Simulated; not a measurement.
# Dopants and impurities in BP

Foreign atoms in BP (F4̄3m): Ge on a B site (Ge_B); Be on a B site (Be_B); Sb on a B site (Sb_B); Pb on a B site (Pb_B); Cs on a B site (Cs_B); a B vacancy with one hydrogen atom (V_B–H). All were run with r²SCAN. Each line is the lowest formation energy of one defect, its slope the charge, its dots the transition levels. Chemical potentials are those of the pure elements.

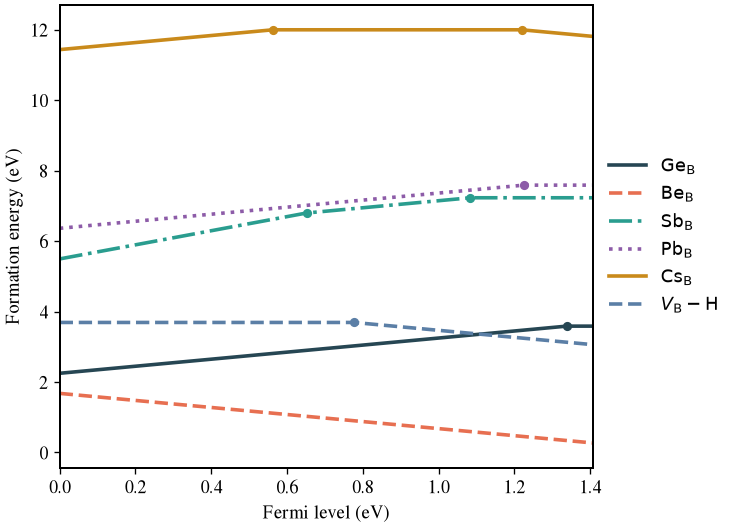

Be_B is an acceptor for every position of the Fermi level in the gap. V_B–H is an acceptor with its level in the gap, 0.78 eV above the valence edge. Ge_B, Pb_B and Sb_B are donors with their level in the gap; Ge_B has the shallowest, 0.07 eV below the conduction edge.

| defect | charge states | transition levels above the valence edge (eV) |
| --- | --- | --- |
| Ge_B | +1 to 0 | +1/0 at 1.34 |
| Be_B | 0 to −1 | none, −1 throughout |
| Sb_B | +2 to 0 | +2/+1 at 0.65 and +1/0 at 1.08 |
| Pb_B | +1 to 0 | +1/0 at 1.22 |
| Cs_B | +1 to −1 | +1/0 at 0.56 and 0/−1 at 1.22 |
| V_B–H | 0 to −2 | 0/−1 at 0.78 |

Charged states carry finite-size corrections of up to 1.89 eV. Levels within about 0.2 eV of a band edge can't be told from shallow ones in a cell of 54 atoms. The gap is 1.41 eV in r²SCAN, as a rule still less than the measured one. Compounds of the foreign elements can set lower chemical potentials, which raises each defect's energy by an amount of its own and leaves its levels alone; so compare slopes and levels rather than heights.

Values given without a source come from calculations.

Measured cost of this study's runs, whether or not they are used above, on shared hosts:

| run | level | formula | atoms | charge | k-mesh | cutoff | hardware | runs | wall time |
| --- | --- | --- | --- | --- | --- | --- | --- | --- | --- |
| relaxation of atoms | r2SCAN | various | 2 to 54 | -2 to +1 | 2×2×2 to 6×6×6 | 500 eV | 4 threads of Arm Neoverse V1 | 9 | 1.2 s to 12 min each |
| relaxation of atoms | r2SCAN, spin-polarised | GeB26P27; BeB26P27; B26P27H | 54 | -2 to +1 | 2×2×2 | 500 eV | 4 threads of Arm Neoverse V1 | 8 | 5.7 to 12 min each |
| SCF, from a saved state | r2SCAN | GeB26P27; BeB26P27; B26P27H | 54 | -2 to +1 | 2×2×2 | 500 eV | 4 threads of Arm Neoverse V1 | 10 | 24 s to 9.8 min each |
| SCF, from a saved state | r2SCAN, spin-polarised | GeB26P27; BeB26P27 | 54 | 0 | 2×2×2 | 500 eV | 4 threads of Arm Neoverse V1 | 6 | 1.8 to 19 min each |
| SCF and fields at the nuclei, from a saved state | r2SCAN, spin-polarised | GeB26P27; BeB26P27; B26P27H | 54 | -2 to +1 | 2×2×2 | 500 eV | 4 threads of Arm Neoverse V1 | 8 | 55 to 63 s each |
| SCF and bands | r2SCAN | BP | 2 | 0 | 6×6×6 | 500 eV | 4 threads of Arm Neoverse V1 | 3 | 1.9 to 2.1 s each |
| place-levels (post-processing) | r2SCAN | GeB26P27; BeB26P27; B26P27H | 54 | 0 | – | – | 4 threads of Arm Neoverse V1 | 3 | 0.42 to 0.62 s each |
| relaxation of atoms | r2SCAN, spin-polarised | B26SbP27 | 54 | -1 to +1 | 2×2×2 | 500 eV | 4 threads of Intel Xeon Platinum 8488C (Sapphire Rapids) | 3 | 4.5 to 19 min each |
| relaxation of atoms | r2SCAN | B26SbP27; BP | 2 to 54 | 0 to +2 | 2×2×2 to 6×6×6 | 500 eV | 4 threads of Intel Xeon Platinum 8488C (Sapphire Rapids) | 3 | 0.9 s to 1.7 min each |
| SCF and fields at the nuclei, from a saved state | r2SCAN, spin-polarised | B26SbP27 | 54 | -1 to +1 | 2×2×2 | 500 eV | 4 threads of Intel Xeon Platinum 8488C (Sapphire Rapids) | 3 | 32 to 39 s each |
| SCF, from a saved state | r2SCAN | B26SbP27 | 54 | 0 to +2 | 2×2×2 | 500 eV | 4 threads of Intel Xeon Platinum 8488C (Sapphire Rapids) | 5 | 16 to 27 s each |
| SCF and bands | r2SCAN | BP | 2 | 0 | 6×6×6 | 500 eV | 4 threads of Intel Xeon Platinum 8488C (Sapphire Rapids) | 1 | 1.4 s |
| place-levels (post-processing) | r2SCAN | B26SbP27 | 54 | 0 | – | – | 4 threads of Intel Xeon Platinum 8488C (Sapphire Rapids) | 1 | 0.43 s |
| relaxation of atoms | r2SCAN | B26P27Pb; BP | 2 to 54 | -1 to +1 | 2×2×2 to 6×6×6 | 500 eV | 4 threads of Intel Xeon Platinum 8559C (Emerald Rapids) | 3 | 0.72 to 90 s each |
| relaxation of atoms | r2SCAN, spin-polarised | B26P27Pb | 54 | -1 to +1 | 2×2×2 | 500 eV | 4 threads of Intel Xeon Platinum 8559C (Emerald Rapids) | 3 | 3.2 to 3.6 min each |
| SCF, from a saved state | r2SCAN | B26P27Pb | 54 | -1 to +1 | 2×2×2 | 500 eV | 4 threads of Intel Xeon Platinum 8559C (Emerald Rapids) | 2 | 13 s each |
| SCF, from a saved state | r2SCAN, spin-polarised | B26P27Pb | 54 | 0 | 2×2×2 | 500 eV | 4 threads of Intel Xeon Platinum 8559C (Emerald Rapids) | 4 | 45 to 51 s each |
| SCF and fields at the nuclei, from a saved state | r2SCAN, spin-polarised | B26P27Pb | 54 | -1 to +1 | 2×2×2 | 500 eV | 4 threads of Intel Xeon Platinum 8559C (Emerald Rapids) | 3 | 26 to 32 s each |
| SCF and bands | r2SCAN | BP | 2 | 0 | 6×6×6 | 500 eV | 4 threads of Intel Xeon Platinum 8559C (Emerald Rapids) | 1 | 1.1 s |
| place-levels (post-processing) | r2SCAN | B26P27Pb | 54 | 0 | – | – | 4 threads of Intel Xeon Platinum 8559C (Emerald Rapids) | 1 | 0.44 s |
| relaxation of atoms | r2SCAN | CsB26P27; BP | 2 to 54 | -2 to 0 | 2×2×2 to 6×6×6 | 500 eV | 4 threads of Arm Neoverse V2 | 3 | 0.95 s to 4.9 min each |
| relaxation of atoms | r2SCAN, spin-polarised | CsB26P27 | 54 | -2 to +1 | 2×2×2 | 500 eV | 4 threads of Arm Neoverse V2 | 5 | 7.7 to 12 min each |
| SCF, from a saved state | r2SCAN | CsB26P27 | 54 | -2 to 0 | 2×2×2 | 500 eV | 4 threads of Arm Neoverse V2 | 3 | 21 to 37 s each |
| SCF and fields at the nuclei, from a saved state | r2SCAN, spin-polarised | CsB26P27 | 54 | -2 to +1 | 2×2×2 | 500 eV | 4 threads of Arm Neoverse V2 | 5 | 49 to 55 s each |
| SCF and bands | r2SCAN | BP | 2 | 0 | 6×6×6 | 500 eV | 4 threads of Arm Neoverse V2 | 1 | 1.6 s |
| place-levels (post-processing) | r2SCAN | CsB26P27 | 54 | 0 | – | – | 4 threads of Arm Neoverse V2 | 1 | 0.37 s |

Each time is that of one step. Some steps read the files of earlier runs, which need not all be listed here.
